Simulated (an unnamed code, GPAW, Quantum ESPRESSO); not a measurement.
# Trilayer ABC graphene: surface electronic structure, part 3 of 6

How far below the vacuum do the levels of trilayer ABC graphene lie, and where along the normal do they sit?

From the literature, measured:
- Work function, 3 ML region: 4.45 eV (threshold X-PEEM, erfc fit, Schottky corrected; furnace (CCS) grown on 6H-SiC(000-1), 3 ML region; local micron-scale region on SiC; graphene electron-doped by interface charge transfer; Schottky-corrected threshold). “Microscopic correlation between chemical and electronic states in epitaxial graphene on SiC(000-1)”, 2011, arxiv:1104.1359.

unnamed code, Quantum ESPRESSO 7.5 and GPAW 26.7.0; DFT, LDA, plane-wave PAW, default files, scalar-relativistic (the session's first sound run).

So far, work function, upper face (eV): step 3 (relaxation) 4.60; step 4 (layer-resolved bands, DOS and potential) 4.60.

**5. The same cell in Quantum ESPRESSO**

This step: DFT, LDA, plane waves, ultrasoft GBRV pseudopotentials, scalar-relativistic (Quantum ESPRESSO 7.5).

The main run's cell is run in Quantum ESPRESSO, with other potentials, to see which digits hang on the program.

scf.in

```
&control
  calculation = 'scf'
  prefix = 'pes'
  outdir = './tmp'
  pseudo_dir = './pp'
  tprnfor = .true.
/
&system
  ibrav = 0
  nat = 6
  ntyp = 1
  ecutwfc = 40.0
  ecutrho = 200.0
  occupations = 'smearing'
  nbnd = 20
  smearing = 'fd'
  degauss = 0.00367
/
&electrons
  conv_thr = 6e-09
  mixing_beta = 0.3
  electron_maxstep = 120
  mixing_mode = 'local-TF'
/
ATOMIC_SPECIES
C 12.0110 c_lda_v1.2.uspp.F.UPF
CELL_PARAMETERS angstrom
 2.456057423 -0.000000000 0.000000000
 -1.228028711 2.127008121 0.000000000
 0.000000000 0.000000000 21.747575083
ATOMIC_POSITIONS crystal
C 0.000000000 0.000000000 0.641603810
C 0.333333333 0.666666667 0.641538898
C 0.333333333 0.666666667 0.500070773
C 0.666666667 0.333333333 0.499929227
C 0.666666667 0.333333333 0.358461102
C -0.000000000 -0.000000000 0.358396190
K_POINTS automatic
18 18 1 0 0 0
```

The run is started by

```bash
> OMP_NUM_THREADS=1 mpirun -n 4 pw.x -nk 4 -in scf.in > scf.out
```

What it wrote:

```text
Program PWSCF v.7.5 starts

     This program is part of the open-source Quantum ESPRESSO suite
     for quantum simulation of materials; please cite
         "P. Giannozzi et al., J. Phys.:Condens. Matter 21 395502 (2009);
         "P. Giannozzi et al., J. Phys.:Condens. Matter 29 465901 (2017);
         "P. Giannozzi et al., J. Chem. Phys. 152 154105 (2020);
          URL
     in publications or presentations arising from this work. More details at

     Parallel version (MPI & OpenMP), running on       4 processor cores
     Number of MPI processes:                 4
     Threads/MPI process:                     1

     MPI processes distributed on     1 nodes
     125138 MiB available memory on the printing compute node when the environment starts

     Current dimensions of program PWSCF are:
     Max number of different atomic species (ntypx) = 10
     Max number of k-points (npk) =  40000
     Max angular momentum in pseudopotentials (lmaxx) =  4
     Message from routine setup:
     using ibrav=0 with symmetry is DISCOURAGED, use correct ibrav instead

     K-points division:     npool     =       4
     Subspace diagonalization in iterative solution of the eigenvalue problem:
     a serial algorithm will be used

     G-vector sticks info
     --------------------
     sticks:   dense  smooth     PW     G-vecs:    dense   smooth      PW
     Sum         301     241     85                36713    26313    4931

     Using Slab Decomposition

     bravais-lattice index     =            0
     lattice parameter (alat)  =       4.6413  a.u.
     unit-cell volume          =     766.6817 (a.u.)^3
     number of atoms/cell      =            6
     number of atomic types    =            1
     number of electrons       =        24.00
     number of Kohn-Sham states=           20
     kinetic-energy cutoff     =      40.0000  Ry
     charge density cutoff     =     200.0000  Ry
     scf convergence threshold =      6.0E-09
     mixing beta               =       0.3000
     number of iterations used =            8  local-TF  mixing
     Exchange-correlation= SLA  PZ   NOGX NOGC
                           (   1   1   0   0   0   0   0)

     celldm(1)=   4.641276  celldm(2)=   0.000000  celldm(3)=   0.000000
     celldm(4)=   0.000000  celldm(5)=   0.000000  celldm(6)=   0.000000

     crystal axes: (cart. coord. in units of alat)
               a(1) = (   1.000000  -0.000000   0.000000 )
               a(2) = (  -0.500000   0.866025   0.000000 )
               a(3) = (   0.000000   0.000000   8.854669 )

     reciprocal axes: (cart. coord. in units 2 pi/alat)
               b(1) = (  1.000000  0.577350 -0.000000 )
               b(2) = (  0.000000  1.154701 -0.000000 )
               b(3) = ( -0.000000 -0.000000  0.112935 )

     PseudoPot. # 1 for C  read from file:
     ./pp/c_lda_v1.2.uspp.F.UPF
     Pseudo is Ultrasoft + core correction, Zval =  4.0
     Generated by new atomic code, or converted to UPF format
     Using radial grid of  721 points,  4 beta functions with:
                l(1) =   0
                l(2) =   0
                l(3) =   1
                l(4) =   1
     Q(r) pseudized with  8 coefficients,  rinner =    1.100   1.100   1.100

     atomic species   valence    mass     pseudopotential
     C                 4.00    12.01100     C ( 1.00)

     12 Sym. Ops., with inversion, found

   Cartesian axes

     site n.     atom                  positions (alat units)
         1        C      tau(   1) = (   0.0000000   0.0000000   5.6811893  )
         2        C      tau(   2) = (  -0.0000000   0.5773503   5.6806145  )
         3        C      tau(   3) = (  -0.0000000   0.5773503   4.4279611  )
         4        C      tau(   4) = (   0.5000000   0.2886751   4.4267077  )
         5        C      tau(   5) = (   0.5000000   0.2886751   3.1740543  )
         6        C      tau(   6) = (   0.0000000   0.0000000   3.1734796  )

     number of k points=    37  Fermi-Dirac smearing, width (Ry)=  0.0037
                       cart. coord. in units 2pi/alat
        k(    1) = (   0.0000000   0.0000000   0.0000000), wk =   0.0061728
        k(    2) = (   0.0000000   0.0641500   0.0000000), wk =   0.0370370
        k(    3) = (   0.0000000   0.1283001   0.0000000), wk =   0.0370370
        k(    4) = (   0.0000000   0.1924501   0.0000000), wk =   0.0370370
        k(    5) = (   0.0000000   0.2566001   0.0000000), wk =   0.0370370
        k(    6) = (   0.0000000   0.3207501   0.0000000), wk =   0.0370370
        k(    7) = (   0.0000000   0.3849002   0.0000000), wk =   0.0370370
        k(    8) = (   0.0000000   0.4490502   0.0000000), wk =   0.0370370
        k(    9) = (   0.0000000   0.5132002   0.0000000), wk =   0.0370370
        k(   10) = (   0.0000000  -0.5773503   0.0000000), wk =   0.0185185
        k(   11) = (   0.0555556   0.0962250   0.0000000), wk =   0.0370370
        k(   12) = (   0.0555556   0.1603751   0.0000000), wk =   0.0740741
        k(   13) = (   0.0555556   0.2245251   0.0000000), wk =   0.0740741
        k(   14) = (   0.0555556   0.2886751   0.0000000), wk =   0.0740741
        k(   15) = (   0.0555556   0.3528252   0.0000000), wk =   0.0740741
        k(   16) = (   0.0555556   0.4169752   0.0000000), wk =   0.0740741
[...]
k(   30) = (   0.1666667   0.5452753   0.0000000), wk =   0.0740741
        k(   31) = (   0.2222222   0.3849002   0.0000000), wk =   0.0370370
        k(   32) = (   0.2222222   0.4490502   0.0000000), wk =   0.0740741
        k(   33) = (   0.2222222   0.5132002   0.0000000), wk =   0.0740741
        k(   34) = (   0.2222222   0.5773503   0.0000000), wk =   0.0370370
        k(   35) = (   0.2777778   0.4811252   0.0000000), wk =   0.0370370
        k(   36) = (   0.2777778   0.5452753   0.0000000), wk =   0.0740741
        k(   37) = (   0.3333333   0.5773503   0.0000000), wk =   0.0123457

     Dense  grid:    36713 G-vectors     FFT dimensions: (  24,  24, 192)

     Smooth grid:    26313 G-vectors     FFT dimensions: (  20,  20, 180)

     Initial potential from superposition of free atoms

     starting charge      23.9998, renormalised to      24.0000

     negative rho (up, down):  3.486E-04 0.000E+00
     Starting wfcs are   24 randomized atomic wfcs

     Self-consistent Calculation

     iteration #  1     ecut=    40.00 Ry     beta= 0.30
     Davidson diagonalization with overlap
[...]
ethr =  5.35E-09,  avg # of iterations =  1.7

     negative rho (up, down):  1.078E-04 0.000E+00

     total energy              =     -69.16120739 Ry
     estimated scf accuracy    <       0.00000036 Ry

     iteration # 15     ecut=    40.00 Ry     beta= 0.30
     Davidson diagonalization with overlap
     ethr =  1.48E-09,  avg # of iterations =  2.0

     negative rho (up, down):  1.223E-04 0.000E+00

     total energy              =     -69.16120742 Ry
     estimated scf accuracy    <       0.00000028 Ry

     iteration # 16     ecut=    40.00 Ry     beta= 0.30
     Davidson diagonalization with overlap
     ethr =  1.16E-09,  avg # of iterations =  2.0

     negative rho (up, down):  1.228E-04 0.000E+00

     total energy              =     -69.16120754 Ry
     estimated scf accuracy    <       0.00000002 Ry

     iteration # 17     ecut=    40.00 Ry     beta= 0.30
     Davidson diagonalization with overlap
     ethr =  8.20E-11,  avg # of iterations =  2.0

     negative rho (up, down):  1.247E-04 0.000E+00

     total energy              =     -69.16120756 Ry
     estimated scf accuracy    <          9.3E-09 Ry

     iteration # 18     ecut=    40.00 Ry     beta= 0.30
     Davidson diagonalization with overlap
     ethr =  3.87E-11,  avg # of iterations =  1.9

     negative rho (up, down):  1.273E-04 0.000E+00

     End of self-consistent calculation

          k = 0.0000 0.0000 0.0000 (  3311 PWs)   bands (ev):

   -18.9040 -18.6889 -18.4820  -8.0327  -7.0266  -5.8921  -2.3425  -2.3425
    -2.3226  -2.3226  -2.3111  -2.3111   4.3587   4.6078   5.3738   6.6052
     6.9540   8.7644   9.0044   9.0044

          k = 0.0000 0.0642 0.0000 (  3302 PWs)   bands (ev):

   -18.8301 -18.6159 -18.4099  -7.9424  -6.9386  -5.8075  -2.6395  -2.6137
    -2.5967  -2.5048  -2.4807  -2.4653   4.4569   4.7067   5.4740   6.7044
     7.0423   8.8449   9.0442   9.0759

          k = 0.0000 0.1283 0.0000 (  3298 PWs)   bands (ev):

   -18.6089 -18.3972 -18.1940  -7.6723  -6.6756  -5.5544  -3.4550  -3.4164
    -3.3871  -2.9319  -2.9008  -2.8785   4.7515   5.0033   5.7749   7.0020
     7.3072   9.0052   9.1147   9.1455

          k = 0.0000 0.1925 0.0000 (  3288 PWs)   bands (ev):

   -18.2414 -18.0339 -17.8352  -7.2249  -6.2408  -5.1375  -4.6283  -4.5738
    -4.5290  -3.5026  -3.4655  -3.4374   5.2419   5.4964   6.2763   7.4965
     7.7431   8.9537   9.0831   9.1916

          k = 0.0000 0.2566 0.0000 (  3294 PWs)   bands (ev):

   -17.7294 -17.5278 -17.3353  -6.6056  -6.0049  -5.9340  -5.8737  -5.6403
    -4.5627  -4.1068  -4.0654  -4.0333   5.9257   6.1815   6.9769   8.1570
     8.2736   8.3556   8.6884   8.7972

          k = 0.0000 0.3208 0.0000 (  3288 PWs)   bands (ev):

   -17.0760 -16.8819 -16.6973  -7.4720  -7.3839  -7.3067  -5.8214  -4.8856
    -4.6681  -4.6239  -4.5888  -3.8483   6.6551   6.8265   7.0439   7.2396
     7.5791   7.8759   8.5555   8.7729

          k = 0.0000 0.3849 0.0000 (  3268 PWs)   bands (ev):

   -16.2857 -16.1006 -15.9256  -8.9504  -8.8461  -8.7527  -5.1388  -5.0929
    -5.0560  -4.8920  -3.9994  -3.0249   5.0832   5.5972   6.1276   7.8548
     8.1196   8.3742   8.5985   8.7669

          k = 0.0000 0.4491 0.0000 (  3276 PWs)   bands (ev):

   -15.3663 -15.1922 -15.0285 -10.3863 -10.2674 -10.1595  -5.4912  -5.4437
    -5.4057  -3.8525  -3.0344  -2.1713   3.5628   4.1111   4.7009   8.1520
     8.3951   8.6347   9.1647   9.4461

          k = 0.0000 0.5132 0.0000 (  3272 PWs)   bands (ev):

[...]
8.3090   8.5655  10.5496  10.8659

          k = 0.0000-0.5774 0.0000 (  3292 PWs)   bands (ev):

[...]
8.2758   8.5375  12.0705  12.0935

          k = 0.0556 0.0962 0.0000 (  3301 PWs)   bands (ev):

[...]
7.2194   8.9998   9.1678   9.1692

          k = 0.0556 0.1604 0.0000 (  3297 PWs)   bands (ev):

[...]
7.5733   9.1801   9.2919   9.3536

          k = 0.0556 0.2245 0.0000 (  3292 PWs)   bands (ev):

[...]
8.0902   8.9442   9.0943   9.2989

          k = 0.0556 0.2887 0.0000 (  3296 PWs)   bands (ev):

[...]
7.8416   8.1832   8.6634   8.7741

          k = 0.0556 0.3528 0.0000 (  3272 PWs)   bands (ev):

[...]
7.6723   8.4668   8.7621   9.0003

          k = 0.0556 0.4170 0.0000 (  3282 PWs)   bands (ev):

[...]
8.5342   8.7812   8.9285   9.0531

          k = 0.0556 0.4811 0.0000 (  3289 PWs)   bands (ev):

[...]
k = 0.1667 0.5453 0.0000 (  3262 PWs)   bands (ev):

[...]
10.7190  11.0747  11.8047  11.8492

          k = 0.2222 0.3849 0.0000 (  3291 PWs)   bands (ev):

[...]
9.2433  10.1593  10.8996  11.2495

          k = 0.2222 0.4491 0.0000 (  3260 PWs)   bands (ev):

[...]
10.3506  11.2284  11.6509  11.9139

          k = 0.2222 0.5132 0.0000 (  3237 PWs)   bands (ev):

[...]
11.4660  11.5514  11.7957  12.0585

          k = 0.2222 0.5774 0.0000 (  3232 PWs)   bands (ev):

   -12.7206 -12.6427 -12.5662 -11.8549 -11.7910 -11.7631  -8.6533  -8.5670
    -8.4911  -1.0962  -0.7428  -0.2897   1.8131   1.9245   2.0014  11.3645
    11.4186  11.7453  12.1066  12.5813

          k = 0.2778 0.4811 0.0000 (  3247 PWs)   bands (ev):

   -13.6097 -13.4590 -13.3196 -10.5140 -10.4475 -10.3910  -9.0925  -9.0383
    -9.0054  -1.8190  -1.1257  -0.4126   2.0826   2.4636   2.8201  11.0450
    11.3610  11.4641  11.6909  12.6907

          k = 0.2778 0.5453 0.0000 (  3229 PWs)   bands (ev):

   -12.6309 -12.5048 -12.3924 -11.3566 -11.2743 -11.1998  -9.5457  -9.4768
    -9.4164  -0.7938  -0.2917   0.2173   1.2963   1.6072   1.9064  11.1035
    11.2391  11.3658  12.6713  13.0902

          k = 0.3333 0.5774 0.0000 (  3213 PWs)   bands (ev):

   -11.8219 -11.8219 -11.7138 -11.7080 -11.6257 -11.6257  -9.9769  -9.9657
    -9.9657   0.1140   0.1140   0.6516   0.6993   1.2227   1.2227  11.0419
    11.0859  11.0860  13.3403  13.3975

     the Fermi energy is     0.6755 ev

!    total energy              =     -69.16120757 Ry
     estimated scf accuracy    <          5.6E-10 Ry
     smearing contrib. (-TS)   =      -0.00006064 Ry
     internal energy E=F+TS    =     -69.16114693 Ry

     The total energy is F=E-TS. E is the sum of the following terms:
     one-electron contribution =    -946.56764129 Ry
     hartree contribution      =     479.64020676 Ry
     xc contribution           =     -21.72680017 Ry
     ewald contribution        =     419.49308777 Ry

     convergence has been achieved in  18 iterations

     negative rho (up, down):  1.273E-04 0.000E+00

     Forces acting on atoms (cartesian axes, Ry/au):

     atom    1 type  1   force =    -0.00000000   -0.00000000    0.00243159
     atom    2 type  1   force =     0.00000000    0.00000000    0.00249740
     atom    3 type  1   force =     0.00000000    0.00000000   -0.00019010
     atom    4 type  1   force =     0.00000000    0.00000000    0.00019010
     atom    5 type  1   force =    -0.00000000   -0.00000000   -0.00249740
     atom    6 type  1   force =     0.00000000   -0.00000000   -0.00243159

     Total force =     0.004937     Total SCF correction =     0.000035

     XML data file, charge density, pseudopotentials, collected wavefunctions

     Called by init_run:

     Called by electrons:

     Called by c_bands:

     Called by *egterg:

     Called by h_psi:

     General routines

     Parallel routines

=------------------------------------------------------------------------------=
   JOB DONE.
=------------------------------------------------------------------------------=
```

This step gave:

* free energy: -940.9862 eV
* Fermi energy: 0.6755 eV

**6. Quantum ESPRESSO: planar potential**

pp.x writes the bare plus Hartree potential and average.x takes its planar mean, whose flat part in the vacuum is the vacuum level.

pp.in

```
&inputpp
  prefix = 'pes'
  outdir = './tmp'
  filplot = 'v.dat'
  plot_num = 11
/
```

average.in

```
1
v.dat
1.0
400
3
3.779
```

The run is started by

```bash
> OMP_NUM_THREADS=1 pp.x -in pp.in > pp.out
> OMP_NUM_THREADS=1 average.x < average.in > average.out
```

What it wrote:

```text
[banner, memory and clock lines left out]
Program POST-PROC v.7.5 starts

          URL

     ./tmp/pes.save/

     IMPORTANT: XC functional enforced from input :
     Exchange-correlation= PZ
                           (   1   1   0   0   0   0   0)
     Any further DFT definition will be discarded
     Please, verify this is what you really want

     G-vector sticks info

     negative rho (up, down):  1.273E-04 0.000E+00

     Calling punch_plot, plot_num =  11
     Writing data to file  v.dat
     Message from routine chdens:
     namelist plot not found or invalid, exiting
```

This step gave:

```
work function, upper face : 4.606 eV
work function, lower face : 4.606 eV
```

From the Fermi level. Table of planar mean, electrostatic potential by z:

```tsv
z (Å)	planar mean, electrostatic potential (eV)
0	4.61
2	4.61
4	4.61
6	4.46
8	-23.9
10	0.813
12	2.95
14	-28.4
16	4.55
18	4.61
20	4.61
```

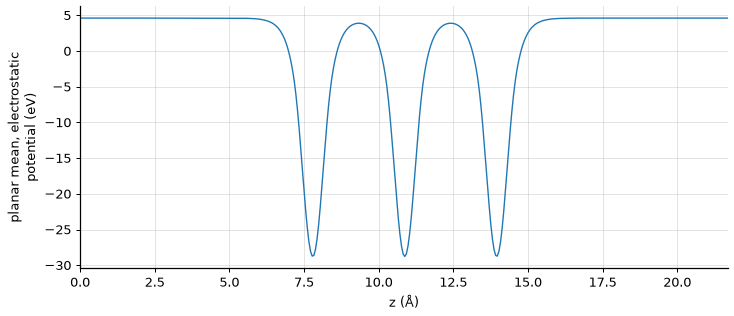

Planar mean, electrostatic potential against z.

(Continued in part 4 of 6.)

[Logs are printed without paths, hosts, clocks, repeated set-up lines and the standing remarks that a program may print on its own settings, such as how far it seeks lower states.]

[Hosts, paths, dates, database ids (printed as entryN), source tags and the programs' standing remarks are cut or masked in the printed files.]

[Maps of the electrostatic potential energy from the unnamed code leave out the sawtooth potential of an applied field or a dipole correction, so their vacuum need not be flat; work functions include it.]
